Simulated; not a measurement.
**PH₃+ (doublet): one geometry, many settings at scale of all distances = 2.396**

Aim: run PH₃+ (doublet) at one geometry under a spread of methods and options, and see what each costs and gives.

Program: an electronic-structure code, Gaussian basis. Level of theory: the settings change from run to run. These are calculated values, not measurements.

22 further runs of the same task are left out: 1 for a known fault of the program, 15 that didn't finish, 6 set aside as unsound or not needed.

### 1 The geometry

The geometry derives from a PBE0/def2-TZVP stationary point (not a proven minimum). All distances are scaled together.

4 atoms, charge 1, spin multiplicity 2.

Atoms are counted from 1 here; the program's logs count them from 0.

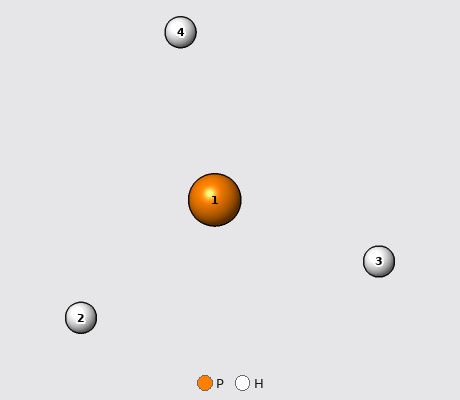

The geometry (phosphorus orange, hydrogen white); atoms are numbered from 1 in the order of the file.

### 2 MRCISD+Q(relaxed)(1,2)/6-31G

The input, in.yaml:

```yaml
crystal:
  periodic: [false, false, false]
  atoms:
    - {symbol: P, position_ang: [0.000190, -0.000107, -0.078927]}
    - {symbol: H, position_ang: [3.244309, 0.034756, 0.816257]}
    - {symbol: H, position_ang: [-1.654220, 2.795617, 0.800690]}
    - {symbol: H, position_ang: [-1.595940, -2.827080, 0.808464]}
basis:
  gaussian: {orbitals: 6-31G}
total_charge: 1
magnetization: {spin_polarized: false, initial_magnetization: 1}
correlation: {method: fic_mrcisd_q_relaxed, electrons: outside_noble_gas, active_space: {window: {electrons: 1, orbitals: 2}}}
accuracy: high
```

Run with:

```
$ dft run in.yaml --threads 1 --pin off --events-out ev --progress --plain --max-ram 2393MiB
```

What it wrote (excerpt; [...] marks lines left out):

```text
Functional definition: HF
  name "HF"
  cite "Fock, Z. Phys. 61, 126 (1930) doi:10.1007/BF01340294"
  parent pbe
[...]
378 factors; integrals over basis functions are off by at most 5.0e-9 eV
[...]
mean field -9294.59339526 eV, -341.5700071741 hartree, gradient 7.6e-8 eV, S^2 0.750000; 13 other end points of the search recorded, 0 dependent functions left out
reference -9294.59339526 eV, -341.5700071741 hartree; 9, 8 occupied and 10, 11 virtual orbitals, 378 factors
state -9294.59339526 eV, -341.5700071741 hartree
contracted CI cycle   1: correlation 0.00000000 eV, 0.0000000000 hartree, residual 8.89e0 eV
contracted CI cycle   2: correlation -4.01471499 eV, -0.1475380546 hartree, residual 4.15e0 eV
contracted CI cycle   3: correlation -5.03025500 eV, -0.1848584616 hartree, residual 2.09e0 eV
contracted CI cycle   4: correlation -5.21147113 eV, -0.1915180317 hartree, residual 8.52e-1 eV
contracted CI cycle   5: correlation -5.26379828 eV, -0.1934410190 hartree, residual 6.66e-1 eV
contracted CI cycle   6: correlation -5.31562820 eV, -0.1953457332 hartree, residual 9.24e-1 eV
contracted CI cycle   7: correlation -5.38717548 eV, -0.1979750474 hartree, residual 1.03e0 eV
contracted CI cycle   8: correlation 7.39434584 eV, 0.2717371976 hartree, residual 1.00e1 eV
contracted CI cycle   9: correlation -5.41005466 eV, -0.1988158417 hartree, residual 1.34e0 eV
contracted CI cycle  10: correlation 7.37861553 eV, 0.2711591192 hartree, residual 1.01e1 eV
contracted CI cycle  11: correlation -5.41381500 eV, -0.1989540316 hartree, residual 1.40e0 eV
[...]
contracted CI cycle  21: correlation -5.91029596 eV, -0.2171993704 hartree, residual 4.17e-6 eV
contracted CI cycle  22: correlation -5.91029596 eV, -0.2171993704 hartree, residual 3.72e-6 eV
contracted CI cycle  23: correlation -5.91029596 eV, -0.2171993704 hartree, residual 2.18e-6 eV
contracted CI cycle  24: correlation -5.91029596 eV, -0.2171993704 hartree, residual 1.88e-6 eV
contracted CI cycle  25: correlation -5.91029596 eV, -0.2171993704 hartree, residual 2.72e-6 eV
contracted CI cycle  26: correlation -5.91029596 eV, -0.2171993704 hartree, residual 4.14e-6 eV
contracted CI cycle  27: correlation -5.91029596 eV, -0.2171993704 hartree, residual 1.64e-6 eV
contracted CI cycle  28: correlation -5.91029596 eV, -0.2171993704 hartree, residual 5.87e-7 eV
contracted CI cycle  29: correlation -5.91029596 eV, -0.2171993704 hartree, residual 2.72e-7 eV
contracted CI cycle  30: correlation -5.91029596 eV, -0.2171993704 hartree, residual 1.43e-7 eV
contracted CI cycle  31: correlation -5.91029596 eV, -0.2171993704 hartree, residual 6.85e-8 eV
state -9292.72982674 eV, -341.5015222940 hartree; corrected -9302.85895077 eV, -341.8737607366 hartree
state -9292.72982674 eV, -341.5015222940 hartree; corrected -9302.85895077 eV, -341.8737607366 hartree
the orbitals are reached from a further start. From the first start the search ends at -9294.59339526 eV, -341.5700071741 hartree
WARN: 1 active orbitals are nearly empty or full. The corrections depend on them more than the energy does, and are more stable in an active space without them
WARN: the results are in doubt because another end's mean lies 1.864 eV lower, and its corrected mean 26.385 eV higher
Total energy: -9302.85895077 eV, -341.8737607366 hartree
In doubt: another end's mean lies 1.864 eV lower, and its corrected mean 26.385 eV higher
```

Run time: 1.6 s. Hardware: 1 thread of Arm Neoverse V1, shared host.

From the report: 2 determinants; active occupations 1.00, 0.00. The program marks this result as in doubt; its last lines say why.

### 3 NEVPT4(SD)(7,6)/cc-pVDZ

in.yaml, as its differences from that of step 2:

```diff
@@ -8,6 +8,5 @@
 basis:
-  gaussian: {orbitals: 6-31G}
+  gaussian: {orbitals: cc-pVDZ}
 total_charge: 1
 magnetization: {spin_polarized: false, initial_magnetization: 1}
-correlation: {method: fic_mrcisd_q_relaxed, electrons: outside_noble_gas, active_space: {window: {electrons: 1, orbitals: 2}}}
-accuracy: high
+correlation: {method: fic_nevpt4_sd, electrons: outside_noble_gas, active_space: {window: {electrons: 7, orbitals: 6}}}
```

The command is unchanged.

What it wrote (excerpt; [...] marks lines left out):

```text
Functional definition: HF
  name "HF"
  cite "Fock, Z. Phys. 61, 126 (1930) doi:10.1007/BF01340294"
  parent pbe
[...]
327 factors; integrals over basis functions are off by at most 2.2e-4 eV
[...]
mean field -9295.30575157 eV, -341.5961857858 hartree, gradient 4.6e-6 eV, S^2 0.750000; 12 other end points of the search recorded, 0 dependent functions left out
reference -9295.30575157 eV, -341.5961857858 hartree; 9, 8 occupied and 24, 25 virtual orbitals, 327 factors
state -9302.01421581 eV, -341.8427172993 hartree
state -9302.01421581 eV, -341.8427172993 hartree; corrected -9304.00911702 eV, -341.9160285666 hartree
Total energy: -9304.00911702 eV, -341.9160285666 hartree
```

Wall time 2.6 s (1 thread of Arm Neoverse V1, shared host).

From the report: 152 determinants; active occupations 2.00, 1.23, 1.14, 1.00, 0.87, 0.77.

### 4 CCSDT(Q)/B/def2-SVP

The input, in.yaml:

```yaml
crystal:
  periodic: [false, false, false]
  atoms:
    - {symbol: P, position_ang: [0.000190, -0.000107, -0.078927]}
    - {symbol: H, position_ang: [3.244309, 0.034756, 0.816257]}
    - {symbol: H, position_ang: [-1.654220, 2.795617, 0.800690]}
    - {symbol: H, position_ang: [-1.595940, -2.827080, 0.808464]}
basis:
  gaussian: {orbitals: def2-SVP}
total_charge: 1
magnetization: {spin_polarized: true, initial_magnetization: 1}
hamiltonian: {xc: {name: B3LYP}}
correlation: {method: ccsdt_q_b, electrons: outside_noble_gas, diis_vectors: 12}
```

The command is unchanged.

What it wrote (excerpt; [...] marks lines left out):

```text
Functional definition: B3LYP
  name "B3LYP"
  cite "Stephens, Devlin, Chabalowski & Frisch, J. Phys. Chem. 98, 11623 (1994) doi:10.1021/j100096a001"
  cite "Becke, Phys. Rev. A 38, 3098 (1988) doi:10.1103/PhysRevA.38.3098"
  cite "Lee, Yang & Parr, Phys. Rev. B 37, 785 (1988) doi:10.1103/PhysRevB.37.785"
  cite "Vosko, Wilk & Nusair, Can. J. Phys. 58, 1200 (1980) doi:10.1139/p80-159"
[...]
455 factors; integrals over basis functions are off by at most 6.9e-8 eV
[...]
mean field -9314.91958682 eV, -342.3169809364 hartree, gradient 4.5e-6 eV, S^2 2.591907; 16 other end points of the search recorded, 0 dependent functions left out
5 core orbitals not correlated: weight in the atoms' cores, before any rotation towards them, 1.000 or more for the frozen orbitals, at most 0.000 for the correlated occupied ones
reference -9297.95485259 eV, -341.6935384525 hartree; 4, 3 occupied and 24, 25 virtual orbitals, 455 factors
second order -1.65902302 eV of doubles, -0.68823193 eV of singles
cycle   1  -2.60911781 eV  change   -3.0e-1 eV  update   7.4e-2
[...]
cycle  25  -3.03290603 eV  change    9.3e-8 eV  update   1.6e-7
perturbative correction -0.00646949 eV, -0.0002377493 hartree
Total energy: -9300.99422811 eV, -341.8052334428 hartree
```

It took 28 s on 1 thread of Arm Neoverse V1, shared host.

From the report: ⟨S²⟩ of the determinant 2.592 (pure doublet: 0.75); correlation -3.0394 eV; T1 0.115; largest double amplitude 0.25. The determinant is far from a pure spin state, so its energy mixes those of several spin states (harmless only where they are near-degenerate, as at dissociation). The orbitals are Kohn-Sham ones, so correlation energy and T1 don't compare with those on Hartree-Fock orbitals.

### 5 CASCI(1,2)/def2-mTZVP

The input, in.yaml:

```yaml
crystal:
  periodic: [false, false, false]
  atoms:
    - {symbol: P, position_ang: [0.000190, -0.000107, -0.078927]}
    - {symbol: H, position_ang: [3.244309, 0.034756, 0.816257]}
    - {symbol: H, position_ang: [-1.654220, 2.795617, 0.800690]}
    - {symbol: H, position_ang: [-1.595940, -2.827080, 0.808464]}
basis:
  gaussian: {orbitals: def2-mTZVP}
total_charge: 1
magnetization: {spin_polarized: false, initial_magnetization: 1}
hamiltonian: {pseudopotentials: {relativity: scalar}}
correlation: {active_space: {window: {electrons: 1, orbitals: 2}, fixed_orbitals: true, states: [{multiplicity: 2, weights: [0.5, 0.5]}]}}
```

Same command.

What it wrote (excerpt; [...] marks lines left out):

```text
Functional definition: HF
  name "HF"
  cite "Fock, Z. Phys. 61, 126 (1930) doi:10.1007/BF01340294"
  parent pbe
[...]
476 factors; integrals over basis functions are off by at most 9.8e-8 eV
[...]
mean field -9315.22402610 eV, -342.3281688735 hartree, gradient 7.2e-6 eV, S^2 0.750000; 13 other end points of the search recorded, 0 dependent functions left out
reference -9315.22402610 eV, -342.3281688735 hartree; 9, 8 occupied and 22, 23 virtual orbitals, 476 factors
state -9315.22402610 eV, -342.3281688735 hartree
state -9310.08703760 eV, -342.1393880283 hartree
Total energy: -9312.65553185 eV, -342.2337784509 hartree
Relativity: scalar
```

Wall time 0.63 s (1 thread of Arm Neoverse V1, shared host).

From the report: 2 determinants; active occupations (of the averaged states) 0.50, 0.50.

### 6 CCSDT on UHF/6-31++G**

The input, in.yaml:

```yaml
crystal:
  periodic: [false, false, false]
  atoms:
    - {symbol: P, position_ang: [0.000190, -0.000107, -0.078927]}
    - {symbol: H, position_ang: [3.244309, 0.034756, 0.816257]}
    - {symbol: H, position_ang: [-1.654220, 2.795617, 0.800690]}
    - {symbol: H, position_ang: [-1.595940, -2.827080, 0.808464]}
basis:
  gaussian: {orbitals: "6-31++G**"}
total_charge: 1
magnetization: {spin_polarized: true, initial_magnetization: 1}
correlation: {method: ccsdt, electrons: outside_noble_gas}
```

The command is unchanged.

What it wrote (excerpt; [...] marks lines left out):

```text
Functional definition: HF
  name "HF"
  cite "Fock, Z. Phys. 61, 126 (1930) doi:10.1007/BF01340294"
  parent pbe
[...]
628 factors; integrals over basis functions are off by at most 1.4e-7 eV
[...]
mean field -9301.53065256 eV, -341.8249466775 hartree, gradient 1.1e-7 eV, S^2 2.732131; 30 other end points of the search recorded, 0 dependent functions left out
determinant -9301.53065256 eV, -341.8249466775 hartree, with singles and doubles -9303.38170279 eV, -341.8929715191 hartree
determinant -9301.51553423 eV, -341.8243910893 hartree, with singles and doubles -9303.36273888 eV, -341.8922746082 hartree
determinant -9301.51550840 eV, -341.8243901399 hartree, with singles and doubles -9303.36279364 eV, -341.8922766204 hartree
determinant -9301.46233164 eV, -341.8224359301 hartree, with singles and doubles -9303.30602024 eV, -341.8901902367 hartree
[...]
determinant -9301.02473902 eV, -341.8063546980 hartree, with singles and doubles -9302.95315291 eV, -341.8772226013 hartree
determinant -9301.01227721 eV, -341.8058967347 hartree, with singles and doubles -9302.94077526 eV, -341.8767677311 hartree
determinant -9300.93837726 eV, -341.8031809619 hartree, with singles and doubles -9302.87349852 eV, -341.8742953564 hartree
determinant -9293.04682369 eV, -341.5131717173 hartree, with singles and doubles -9301.00776598 eV, -341.8057309503 hartree
5 core orbitals not correlated: weight in the atoms' cores, before any rotation towards them, 1.000 or more for the frozen orbitals, at most 0.000 for the correlated occupied ones
reference -9301.53065256 eV, -341.8249466775 hartree; 4, 3 occupied and 32, 33 virtual orbitals, 628 factors
second order -1.32958068 eV of doubles, -0.00000000 eV of singles
cycle   1  -1.68620923 eV  change   -3.6e-1 eV  update   5.0e-2
[...]
cycle  26  -1.91249127 eV  change   -2.1e-7 eV  update   2.0e-7
Total energy: -9303.44314383 eV, -341.8952294355 hartree
```

Run time: 43 s. Hardware: 1 thread of Arm Neoverse V1, shared host.

From the report: ⟨S²⟩ of the determinant 2.732 (pure doublet: 0.75); correlation -1.9125 eV; T1 0.031; largest double amplitude 0.21. The determinant is far from a pure spin state, so its energy mixes those of several spin states (harmless only where they are near-degenerate, as at dissociation).

### 7 The runs in one table

Where basis and cores are those of an earlier FCI/6-31G run (-9302.0195 eV), and the state is the same kind, the miss against it is given. † marks a result that the program doubts.

| level | correlated | functions | energy (eV) | from FCI (meV) | time |
| --- | --- | --- | --- | --- | --- |
| MRCISD+Q(relaxed)(1,2)/6-31G † | outside noble gas | 19 | -9302.8590 | -839.5 | 1.6 s |
| NEVPT4(SD)(7,6)/cc-pVDZ | outside noble gas | 33 | -9304.0091 |  | 2.6 s |
| CCSDT(Q)/B/def2-SVP (on B3LYP orbitals) | outside noble gas | 33 | -9300.9942 |  | 28 s |
| CASCI(1,2)/def2-mTZVP (mean of several states, relativity set) |  | 31 | -9312.6555 |  | 0.63 s |
| CCSDT on UHF/6-31++G** | outside noble gas | 41 | -9303.4431 |  | 43 s |

### 8 Summary of results

| quantity | value |
| --- | --- |
| runs | 5 |
| quickest | CASCI(1,2)/def2-mTZVP (mean of several states, relativity set), 0.63 s |
| slowest | CCSDT on UHF/6-31++G**, 43 s |

**Reading.** Total energies in different bases, with other cores or another treatment of relativity can't be set against each other. CCSDT on UHF/6-31++G** took 68 times as long as CASCI(1,2)/def2-mTZVP (mean of several states, relativity set); the jobs differ in more than the method.
